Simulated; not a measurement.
# Ge: a trigonal deformation path, part 2 of 2

Aim: for Ge, look for other minima along a trigonal path.

DFT PBE, scalar-relativistic, plane waves, PAW.

### Step 12. Point ρ = 0.930

Input file input.yaml:

```yaml
crystal:
  lattice:
    - [-0.1352415384, 2.7627914273, 2.7627914273]
    - [2.7627914273, -0.1352415384, 2.7627914273]
    - [2.7627914273, 2.7627914273, -0.1352415384]
  atoms:
    - { symbol: Ge, position: [0.5, 0.5, 0.5] }
    - { symbol: Ge, position: [0.75, 0.75, 0.75] }
basis:
  ecutwfc: 420
kpoints:
  mp_grid: { grid: [16, 16, 16] }
hamiltonian:
  xc: pbe
scf:
  occupations: { method: gaussian, width: 0.15 }
output:
  forces: true
  stress: true
  eigenvalues: true
```

On the command line:

```sh
$ dft run input.yaml --threads 1 --pin off --max-ram 2560MiB --backend cpu --events-out ev --progress --plain --runs-dir out
```

The log of the run, shortened:

```text
Warning: RAYON_NUM_THREADS=1 ignored (pool sized by the plan → 1); use --threads N
[...]
Pseudopotentials: kind: paw
Pseudopotential: Ge, paw, valence charge 14, recommended cutoff 420 eV (normal), Ge.paw
Functional definition: PBE
[...]
Crystal: 2 atoms, lattice volume = 45.271 Å³
Basis set: ecut = 420 eV, 887 PW (Γ), exchange–correlation on 54×54×54 points (8 copies of the dense FFT grid, shifted against one another)
Bands: 18, of which v1, the nominal top of the filled ones, is band 14 counted from 1 (13 counted from 0)
Symmetry: 12 space group operations
Space group: R-3m (ITA 166), of the structure as read, at distance tolerance 3.6e-5 Å
k-points: 417 of 4096
[...]
SCF iter   1: F=—  HF=-8589.850317 eV  |F-HF|=—  |Δ(HF+E_count)|=         —  Δρ=1.13e-3  dr2=5.62e-4  ethr=1.77e-3  ⟨swp⟩=5.2  Hψ=34577  notcnv=0
[...]
SCF iter   6: F=-8589.849769 eV  HF=-8589.849769 eV  |F-HF|=6.35e-8  |Δ(HF+E_count)|=   2.46e-6  Δρ=2.36e-5  dr2=9.90e-8  ethr=3.57e-10  ⟨swp⟩=3.5  Hψ=32812  notcnv=0
[...]
SCF converged after 6 iterations
Free energy (F): -8589.849769 eV
[...]
E sigma→0 (E₀):  -8589.849385 eV
Entropy (-TS):   -0.000768 eV (-0.384 meV/atom)
Fermi energy:    8.555104 eV
[...]
--- Forces (eV/Å), atoms counted from 1 ---
  atom   1  Ge    -0.56804891    -0.56804891    -0.56804891
  atom   2  Ge     0.56804891     0.56804891     0.56804891
[...]
--- Stress (GPa, compression-positive) ---
        4.379140       4.583251       4.583251
        4.583251       4.379140       4.583251
        4.583251       4.583251       4.379140
  P = ⅓ Tr σ = 4.3791 GPa (43.791 kbar)
--- Band table (eV; the first three rows and the last of 417) ---
  k-point 0: bands = ["-16.2946", "-16.2080", "-16.2080", "-16.2013", "-16.2013", "-16.0083", "-16.0083", "-15.9677", "-15.9677", "-15.9309", "-4.2216", "8.4391", "8.5597", "8.5597", "8.5875", "10.7646", "10.7646", "12.0989"]
[...]
```

Wall time 14 s (1 thread of AMD EPYC 7R43 (Zen 3), shared host); peak memory 0.58 GiB.

### Step 13. ρ = 1.080

Input file input.yaml:

```yaml
crystal:
  lattice:
    - [0.1470466428, 2.9041711952, 2.9041711952]
    - [2.9041711952, 0.1470466428, 2.9041711952]
    - [2.9041711952, 2.9041711952, 0.1470466428]
  atoms:
    - { symbol: Ge, position: [0.5, 0.5, 0.5] }
    - { symbol: Ge, position: [0.75, 0.75, 0.75] }
basis:
  ecutwfc: 420
kpoints:
  mp_grid: { grid: [16, 16, 16] }
hamiltonian:
  xc: pbe
scf:
  occupations: { method: gaussian, width: 0.15 }
output:
  forces: true
  stress: true
  eigenvalues: true
  write_density: true
  write_potential: true
  elf: true
  volumetric_format: npy
```

On the command line:

```sh
$ dft run input.yaml --threads 1 --pin off --max-ram 2560MiB --backend cpu --events-out ev --progress --plain --runs-dir out
```

The log of the run, shortened:

```text
[...]
SCF converged after 6 iterations
Free energy (F): -8589.850418 eV
[...]
E sigma→0 (E₀):  -8589.850046 eV
Entropy (-TS):   -0.000745 eV (-0.373 meV/atom)
Fermi energy:    8.589072 eV
[...]
--- Forces (eV/Å), atoms counted from 1 ---
  atom   1  Ge     0.36601358     0.36601358     0.36601358
  atom   2  Ge    -0.36601358    -0.36601358    -0.36601358
[...]
--- Stress (GPa, compression-positive) ---
        4.393899      -4.016756      -4.016756
       -4.016756       4.393899      -4.016756
       -4.016756      -4.016756       4.393899
  P = ⅓ Tr σ = 4.3939 GPa (43.939 kbar)
--- Band table (eV; the first three rows and the last of 417) ---
  k-point 0: bands = ["-16.2607", "-16.2607", "-16.1987", "-16.1987", "-16.1839", "-16.0354", "-15.9668", "-15.9668", "-15.9553", "-15.9553", "-4.2246", "8.2978", "8.4217", "8.6452", "8.6452", "10.7437", "11.5180", "11.5180"]
[...]
```

Run time: 20 s. Hardware: 1 thread of AMD EPYC 7R43 (Zen 3), shared host; peak memory 0.57 GiB.

The maps below are laid out on this run's own conventional cell (a, b, c = 3.899, 3.899, 10.315 Å).

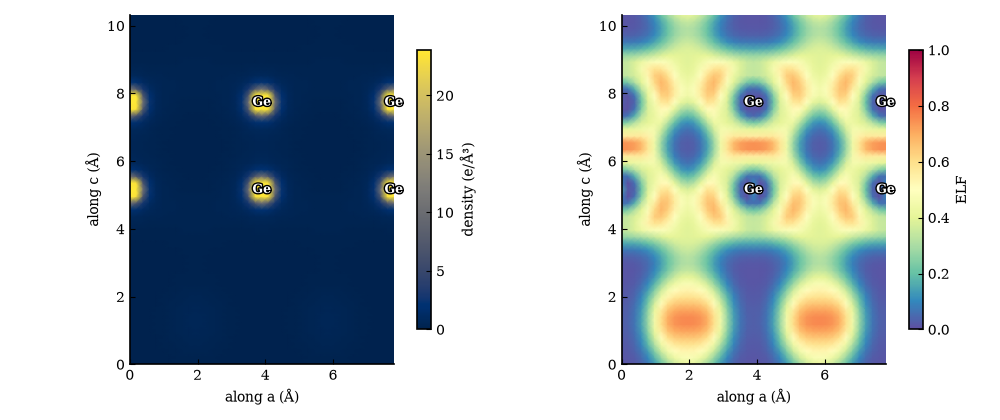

Density (left) and ELF (right) in a lattice plane of the grid's cell (edges 3.90 and 10.32 Å, at 0.000 of the third edge), which holds Ge. Only atoms in the plane are labelled; the density scale stops at 23.89 e/Å³. Both are smooth fields of the valence electrons: close to the nuclei they are not physical.

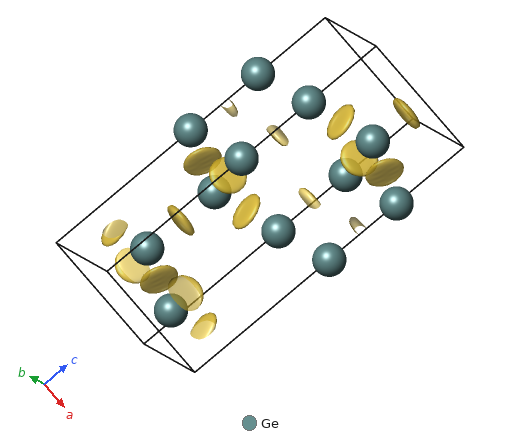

Surface of ELF = 0.70, drawn in one cell.

Outside the cores ELF peaks at 0.76 on the Ge–Ge line, 1.3 Å from Ge.

### Step 14. The scan collected

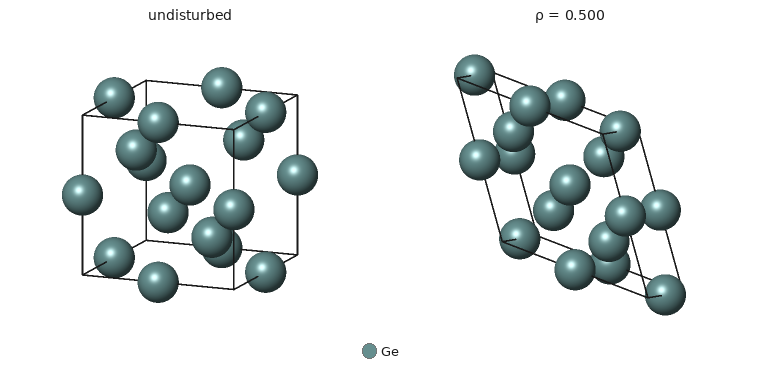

The undisturbed cell and the costliest point of the scan, at one scale, with neighbouring cells.

The scan, with free energies counted from the undisturbed cell:

```tsv
ρ	ΔE (meV/atom)	pressure (GPa)	space group
0.500	6632.9	87.6	R-3m
0.600	3124.3	46.0	R-3m
0.710	1259.0	22.1	R-3m
0.850	245.8	7.4	R-3m
0.930	45.5	4.4	R-3m
1.000	0.0	3.7	Fd-3m
1.080	45.2	4.4	R-3m
1.200	227.1	7.4	R-3m
1.410	615.9	13.8	R-3m
1.700	1065.3	21.2	R-3m
2.000	1359.1	26.5	R-3m
```

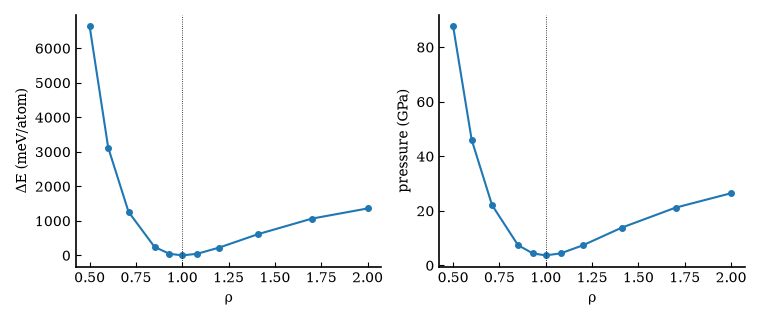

ΔE and pressure along the scan.

### Step 15. What came out

What follows sums up all 2 parts.

```
     quantity                         value
highest point  6632.9 meV/atom at ρ = 0.500
```

**Reading.** No sampled point lies below the undisturbed cell. No further minimum shows among the sampled points. Where forces pass 15 eV/Å atoms stand far too close, the PAW spheres overlap strongly and those numbers are rough.
